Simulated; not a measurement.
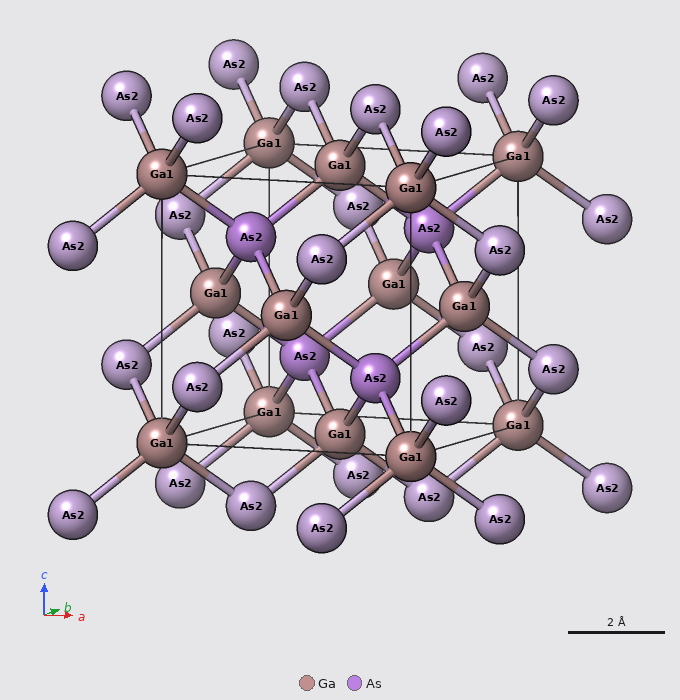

**Figure 1.** The structure as given in the input (ball-and-stick view of the cell 4 times as large as that of the calculation, set on its symmetry axes, seen slightly off an axis; neighbours outside the cell are drawn fainter; atoms are numbered from 1 in the order of the input). An atom can appear more than once, as a periodic image. Near neighbours in the periodic cell (some may lie outside the picture): Ga has 4 As at 2.45 Å; As has 4 Ga at 2.45 Å.

**Single-point calculation, with input and output: GaAs**

- system: GaAs (2 atoms in the cell)
- method: independent-particle optics of PBE with spin-orbit coupling bands, plane waves, PAW

The structure derives from an entry of the Crystallography Open Database. The geometry comes from this level: r2SCAN. Figures and captions count atoms from 1; the log counts them from 0 in places.

## Input
```yaml
crystal:
  lattice:
    - [0.0, 2.8330831934, 2.8330831934]
    - [2.8330831934, 0.0, 2.8330831934]
    - [2.8330831934, 2.8330831934, 0.0]
  atoms:
    - { symbol: Ga, position: [0.0, 0.0, 0.0] }
    - { symbol: As, position: [0.25, 0.25, 0.25] }
kpoints:
  mp_grid: { grid: [6, 6, 6] }
hamiltonian:
  xc: pbe
scf:
  occupations: { method: fermi_dirac, width: 0.02 }
  n_extra_bands: 24
magnetization:
  noncollinear: true
  spin_orbit: true
output:
  optics: { e_range: [0, 12], de: 0.05, sigma: 0.1, bands: scf }
```

Run as:
```bash
dft run input.yaml --threads 4 --pin off --max-ram 3686MiB --backend cpu --events-out ev --progress --plain --runs-dir out
```

## The program's output
```
scf.n_extra_bands = 24 over 28 filled bands (N_el = 28.0): the run solves 52 bands
Engine: dft, aarch64-unknown-linux-gnu
Pseudopotentials: kind: paw_fr
Pseudopotential: Ga, paw_fr, valence charge 13, recommended cutoff 420 eV (normal), Ga.paw#standard-fr
Pseudopotential: As, paw_fr, valence charge 15, recommended cutoff 420 eV (normal), As.paw#standard-fr
Functional definition: PBE
  parameter kappa = 0.804
  parameter beta = 0.06672455060314922
  exchange = pbe_x(kappa = kappa, mu = beta*pi^2/3)
  correlation = pbe_c(beta = beta)
non-collinear run that drives no moment, with spin-orbit: no starting moment large enough to seed its density (crystal.atoms[].spin), no starting occupations that ask for one, no magnetisation constraint and no magnetic field, so the semilocal B_xc is pinned to zero
Crystal: 2 atoms, lattice volume = 45.479 Å³
Basis set: ecut = 420 eV, 893 PW (Γ)
Bands: 52, of which v1, the nominal top of the filled ones, is band 28 counted from 1 (27 counted from 0)
Symmetry: 24 space group operations + 24 with time reversal
Magnetic group: BNS 216.75 (UNI 1577), of the structure as read, at distance tolerance 3.6e-5 Å
k-points: 16 of 216 (time reversal used)
Projection manifold: j_resolved (fully-relativistic pseudo-atomic orbitals)
Non-local potential: Ga, projectors of the file, l = 0: 2, l = 1: 4, l = 2: 6, l = 3: 2
Non-local potential: As, projectors of the file, l = 0: 2, l = 1: 4, l = 2: 6, l = 3: 2
PAW form: soft (Blöchl's): semilocal exchange-correlation on the pseudo side does not see the compensation charge
PAW one-centre angular grid: Ga, 590 points (default); XC on 64 Gauss nodes
PAW one-centre angular grid: As, 590 points (default); XC on 64 Gauss nodes
Initial density: superposition of atomic densities (chi_scale 0.1, normalization cell, long waves kept (reshape's long-wave potential 0.00 eV rms))
Initial wavefunctions: pseudopotential atomic-orbital guess
Functional: x = pbe(κ = 0.804, μ = 0.2195149727645171), c = pbe(β = 0.06672455060314922)
SCF iter   1: F=—  HF=-8640.098417 eV  |F-HF|=—  |Δ(HF+E_count)|=         —  Δρ=3.88e-2  dr2=4.23e-1  dr2_m=0.00e0 (ungated)  ethr=3.10e-3  |M|=0.00e0 ∫|m|=0.00e0 μB  |m|>n=0.0e0 m-floor=0.0e0 τ_xc=0.0e0  β_m=0.30  ⟨swp⟩=6.6  Hψ=4893  notcnv=0  defer=149
preconditioner: auto → none  [insulator: Δε(μ)=0.333 eV  Ē_g=21.929 eV  σ=0.020 eV  W_gap=1.00  n_scr=14 (ndim 8)  ℏωp=23.4 eV  f_vac=0.001  D(μ)=0.00/eV (n_scr^D=0)  ε∞_Penn≈2.1]
SCF iter   2: F=—  HF=-8640.053708 eV  |F-HF|=—  |Δ(HF+E_count)|=   4.47e-2  Δρ=2.53e-2  dr2=1.85e-1  dr2_m=0.00e0 (ungated)  ethr=1.51e-3  |M|=0.00e0 ∫|m|=0.00e0 μB  |m|>n=0.0e0 m-floor=0.0e0 τ_xc=0.0e0  β_m=0.59  ⟨swp⟩=1.9  Hψ=1042  notcnv=0  defer=270
SCF iter   3: F=—  HF=-8640.033847 eV  |F-HF|=—  |Δ(HF+E_count)|=   1.99e-2  Δρ=5.81e-3  dr2=8.16e-3  dr2_m=0.00e0 (ungated)  ethr=6.59e-4  |M|=0.00e0 ∫|m|=0.00e0 μB  |m|>n=0.0e0 m-floor=0.0e0 τ_xc=0.0e0  β_m=0.48  ⟨swp⟩=3.0  Hψ=930  notcnv=0  defer=286
SCF iter   4: F=—  HF=-8640.027294 eV  |F-HF|=—  |Δ(HF+E_count)|=   6.55e-3  Δρ=1.23e-3  dr2=2.35e-4  dr2_m=0.00e0 (ungated)  ethr=2.91e-5  |M|=0.00e0 ∫|m|=0.00e0 μB  |m|>n=0.0e0 m-floor=0.0e0 τ_xc=0.0e0  β_m=0.61  ⟨swp⟩=2.0  Hψ=932  notcnv=0  defer=286
SCF iter   5: F=—  HF=-8640.027320 eV  |F-HF|=—  |Δ(HF+E_count)|=   2.60e-5  Δρ=2.95e-4  dr2=2.43e-5  dr2_m=0.00e0 (ungated)  ethr=8.41e-7  |M|=0.00e0 ∫|m|=0.00e0 μB  |m|>n=0.0e0 m-floor=0.0e0 τ_xc=0.0e0  β_m=0.62  ⟨swp⟩=2.0  Hψ=964  notcnv=0  defer=286
SCF iter   6: F=—  HF=-8640.027328 eV  |F-HF|=—  |Δ(HF+E_count)|=   7.84e-6  Δρ=9.81e-5  dr2=3.44e-6  dr2_m=0.00e0 (ungated)  ethr=8.69e-8  |M|=0.00e0 ∫|m|=0.00e0 μB  |m|>n=0.0e0 m-floor=0.0e0 τ_xc=0.0e0  β_m=0.63  ⟨swp⟩=2.0  Hψ=994  notcnv=0  defer=286
SCF iter   7: F=—  HF=-8640.027328 eV  |F-HF|=—  |Δ(HF+E_count)|=   6.86e-7  Δρ=2.21e-5  dr2=1.31e-7  dr2_m=0.00e0 (ungated)  ethr=1.23e-8  |M|=0.00e0 ∫|m|=0.00e0 μB  |m|>n=0.0e0 m-floor=0.0e0 τ_xc=0.0e0  β_m=0.76  ⟨swp⟩=2.0  Hψ=836  notcnv=0  defer=286
SCF iter   8: F=—  HF=-8640.027329 eV  |F-HF|=—  |Δ(HF+E_count)|=   3.83e-7  Δρ=1.76e-6  dr2=7.71e-10  dr2_m=0.00e0 (ungated)  ethr=4.70e-10  |M|=0.00e0 ∫|m|=0.00e0 μB  |m|>n=0.0e0 m-floor=0.0e0 τ_xc=0.0e0  β_m=0.84  ⟨swp⟩=2.0  Hψ=996  notcnv=0  defer=286
SCF iter   9: F=—  HF=-8640.027329 eV  |F-HF|=—  |Δ(HF+E_count)|=   1.80e-9  Δρ=5.52e-7  dr2=1.66e-10  dr2_m=0.00e0 (ungated)  ethr=2.75e-12  |M|=0.00e0 ∫|m|=0.00e0 μB  |m|>n=0.0e0 m-floor=0.0e0 τ_xc=0.0e0  β_m=0.74  ⟨swp⟩=2.0  Hψ=996  notcnv=0  defer=286
SCF iter  10: F=-8640.027329 eV  HF=-8640.027329 eV  |F-HF|=3.64e-12  |Δ(HF+E_count)|=  2.18e-11  Δρ=8.66e-8  dr2=1.82e-12  dr2_m=0.00e0 (ungated)  ethr=1.00e-12  |M|=0.00e0 ∫|m|=0.00e0 μB  |m|>n=0.0e0 m-floor=0.0e0 τ_xc=0.0e0  ⟨swp⟩=10.4  Hψ=4540  notcnv=0
SCF 1 converged in 10 iterations: F = -8640.027329 eV  dr2 = 1.82e-12
  greatest PAW one-centre occupation: 0.999 electrons in one spin orbital (limit 2), on the As atom at site 1 (counted from 0), in its partial waves of l = 2
```

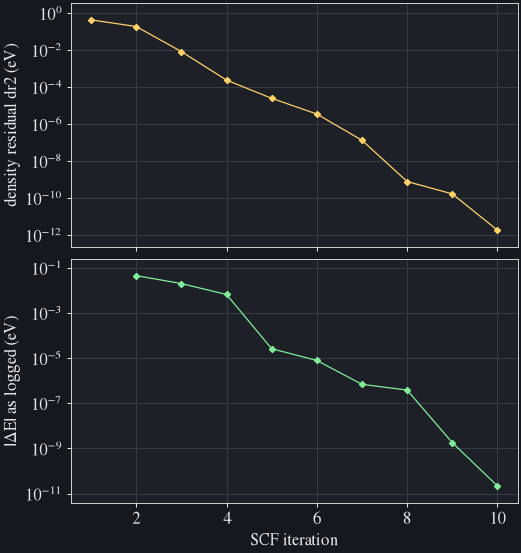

**Figure 2.** Convergence of the self-consistent field: density residual dr2 and size of the energy change against the SCF iteration. The residual falls at every step.

```
Optics k sum: 0 of 16 k-points
Optics k sum: 1 of 16 k-points
Optics k sum: 2 of 16 k-points
Optics k sum: 3 of 16 k-points
Optics k sum: 4 of 16 k-points
Optics k sum: 5 of 16 k-points
Optics k sum: 6 of 16 k-points
Optics k sum: 7 of 16 k-points
Optics k sum: 8 of 16 k-points
Optics k sum: 9 of 16 k-points
Optics k sum: 10 of 16 k-points
Optics k sum: 11 of 16 k-points
Optics k sum: 12 of 16 k-points
Optics k sum: 13 of 16 k-points
Optics k sum: 14 of 16 k-points
Optics k sum: 15 of 16 k-points
Optics k sum: 16 of 16 k-points
Optics k sum: 0 of 16 k-points
Optics k sum: 1 of 16 k-points
Optics k sum: 2 of 16 k-points
Optics k sum: 3 of 16 k-points
Optics k sum: 4 of 16 k-points
Optics k sum: 5 of 16 k-points
Optics k sum: 6 of 16 k-points
Optics k sum: 7 of 16 k-points
Optics k sum: 8 of 16 k-points
Optics k sum: 9 of 16 k-points
Optics k sum: 10 of 16 k-points
Optics k sum: 11 of 16 k-points
Optics k sum: 12 of 16 k-points
Optics k sum: 13 of 16 k-points
Optics k sum: 14 of 16 k-points
Optics k sum: 15 of 16 k-points
Optics k sum: 16 of 16 k-points
SCF converged after 10 iterations
Magnetization: |M| = 0.0000 μB,  M = (+0.0000, +0.0000, +0.0000) μB
Absolute magnetization: 0.0000 μB (∫|m|)
  site 0: m = (+0.0000, +0.0000, +0.0000) μB, |m| = 0.0000 μB  (R = 1.01 Å)
  site 1: m = (+0.0000, +0.0000, +0.0000) μB, |m| = 0.0000 μB  (R = 1.01 Å)
Free energy (F): -8640.027329 eV
Harris-Foulkes:  -8640.027329 eV  (|F-HF|=3.64e-12)
Internal energy: -8640.027328 eV  (E = F + TS)
E sigma→0 (E₀):  -8640.027328 eV
Entropy (-TS):   -0.000001 eV (-0.000 meV/atom)
Fermi energy:    8.396134 eV
--- Per-component energies (eV) ---
  E_band       = -313.823052
  E_kinetic    = 219.413094
  E_local      = -3925.478075  (includes V_loc(G=0)·N_el)
  E_nonlocal   = -245.259215
  E_hartree    = 1977.580203
  E_xc         = -148.395549
  E_vxc        = -137.392571  (∫ρ·V_xc dr)
  E_paw        = -3825.097462  (= ΣΔE_a)
  E_vpaw       = -180.266553  (= ΣTr[D̂ρ^β])
  E_aug_tail   = -0.000129  (compensation charges beyond the density's cutoff)
  E_ewald      = -2692.790194
  E_smearing   = -0.000001  (= −TS)
  E_closure    = 0.000000  (closes the sum)
  Σ components = -8640.027329   (vs F -8640.027329, Δ=0.00e0)
--- Band table (eV; the first three rows and the last of 16) ---
  k-point 0: bands = ["-27.4412", "-27.4412", "-27.4412", "-27.4412", "-26.7183", "-26.7183", "-26.7124", "-26.7124", "-26.7124", "-26.7124", "-6.9246", "-6.9246", "-6.9246", "-6.9246", "-6.4989", "-6.4989", "-6.4469", "-6.4469", "-6.4469", "-6.4469", "-4.5772", "-4.5772", "7.8774", "7.8774", "8.2110", "8.2110", "8.2110", "8.2110", "8.5674", "8.5674", "11.7081", "11.7081", "11.8939", "11.8939", "11.8939", "11.8939", "15.6753", "15.6753", "18.2425", "18.2425", "18.2425", "18.2425", "19.6211", "19.6211", "19.6528", "19.6528", "19.6528", "19.6528", "22.6246", "22.6246", "33.3471", "33.3471"]
  k-point 1: bands = ["-27.4412", "-27.4411", "-27.4410", "-27.4410", "-26.7181", "-26.7181", "-26.7124", "-26.7124", "-26.7122", "-26.7122", "-6.9302", "-6.9302", "-6.9261", "-6.9203", "-6.5028", "-6.5028", "-6.4543", "-6.4543", "-6.4457", "-6.4394", "-4.2595", "-4.2595", "5.3884", "5.3884", "7.6166", "7.6166", "7.8280", "7.8312", "9.7060", "9.7060", "12.3105", "12.3105", "12.4389", "12.4405", "12.7657", "12.7657", "17.0248", "17.0248", "17.1553", "17.1553", "17.1568", "17.1609", "18.9185", "18.9185", "22.0055", "22.0055", "22.0258", "22.0285", "24.8776", "24.8776", "29.2374", "29.2374"]
  k-point 2: bands = ["-27.4411", "-27.4410", "-27.4407", "-27.4407", "-26.7178", "-26.7178", "-26.7125", "-26.7125", "-26.7118", "-26.7117", "-6.9421", "-6.9421", "-6.9237", "-6.9180", "-6.5080", "-6.5080", "-6.4650", "-6.4650", "-6.4364", "-6.4301", "-3.4407", "-3.4407", "2.7473", "2.7473", "7.0778", "7.0778", "7.2831", "7.2858", "9.2980", "9.2980", "12.7434", "12.7434", "12.8456", "12.8468", "15.3192", "15.3192", "16.8523", "16.8523", "17.7525", "17.7525", "17.7917", "17.7952", "21.5314", "21.5314", "24.4932", "24.4932", "24.5590", "24.5608", "25.4530", "25.4530", "25.9574", "25.9574"]
  k-point 15: bands = ["-27.4408", "-27.4407", "-27.4405", "-27.4404", "-26.7175", "-26.7173", "-26.7120", "-26.7120", "-26.7118", "-26.7117", "-6.9849", "-6.9454", "-6.9051", "-6.8978", "-6.5576", "-6.4858", "-6.4513", "-6.4485", "-6.4375", "-6.4285", "-2.0608", "-2.0601", "1.4269", "1.4723", "4.7246", "4.8338", "4.9192", "4.9540", "11.3542", "11.3950", "11.5027", "11.5878", "15.1571", "15.2188", "15.4572", "15.5282", "18.9933", "19.1839", "20.2842", "20.3924", "21.3356", "21.4312", "21.6890", "21.7464", "25.1043", "25.1419", "25.7955", "25.8348", "25.9688", "25.9925", "26.2614", "26.2705"]
```

## File optics_head.txt
```
# E[eV]	eps2_xx	eps2_yy	eps2_zz	eps2_xy	eps2_xz	eps2_yz	eps1_xx	eps1_yy	eps1_zz	eps1_xy	eps1_xz	eps1_yz	loss_summed_bands_xx	loss_summed_bands_yy	loss_summed_bands_zz
# format = dft-optics/6
# eps_inf(xx yy zz) = 14.439471 14.439471 14.439471
# eps_inf_bands = summed_by_request
# eps_inf_summed_bands(xx yy zz) = 14.439471 14.439471 14.439471
# k_sum = mesh_cells
# eps2_relative_error = 0.0068
# eps_inf_relative_error = 0.0037
# f_sum_n_eff(xx yy zz) = 9.092328 9.092328 9.092328 of n_electrons = 28.000000
# f_sum_n_eff_momentum_only(xx yy zz) = 8.402872 8.402872 8.402872
# loss_f_sum_n_eff(xx yy zz) = 9.093139 9.093139 9.093139
# perfect_screening_sum(xx yy zz) = 0.930745 0.930745 0.930745
# perfect_screening_sum_on_rows(xx yy zz) = 0.930745 0.930745 0.930745
# the maxima of the summed bands' own loss function (the loss_summed_bands columns) are measured between the rows too: peak_sampling_summed_bands says what part of their heights the rows count for, and missed_extrema_summed_bands lists those of which they count for under four fifths, the half width
# peak_sampling_summed_bands_xx(least_part_sampled least_sampled_at_ev n_extrema n_missed) = 9.943928e-1 5.4756122462344905 6 0
# peak_sampling_summed_bands_yy(least_part_sampled least_sampled_at_ev n_extrema n_missed) = 9.943928e-1 5.4756122462344905 6 0
# peak_sampling_summed_bands_zz(least_part_sampled least_sampled_at_ev n_extrema n_missed) = 9.943928e-1 5.475612246234492 6 0
# n_bands = 52
# the loss_summed_bands columns' heights are not shown to be converged in n_bands (the SCF's count)
# valid_up_to_ev = 16.569222
# least_direct_gap_ev = 3.563630e-1 at k(fractional) = 0.000000 0.000000 0.000000, k_point = 0, channel = 0, bands = 27 28 (counted from 0)
# evaluated_top_ev = 61.350000
# all_electron_strengths = true
```

## Results in brief

| quantity | value |
| --- | --- |
| outcome | converged |
| space group (tolerance 0.01 Å) | F-43m (216) |
| electrons treated | 28 |
| free energy | −8640.0273 eV |
| Fermi energy | 8.396 eV |
| band gap | 0.36 eV |
| net moment of the cell | 0.00 μB |
| integrated absolute moment | 0.00 μB |
| hardware | 4 threads of Arm Neoverse V2, 24 GiB of memory available, shared host |
| wall time | 26 s (CPU time 66 s) |
| peak memory | 0.76 GiB |
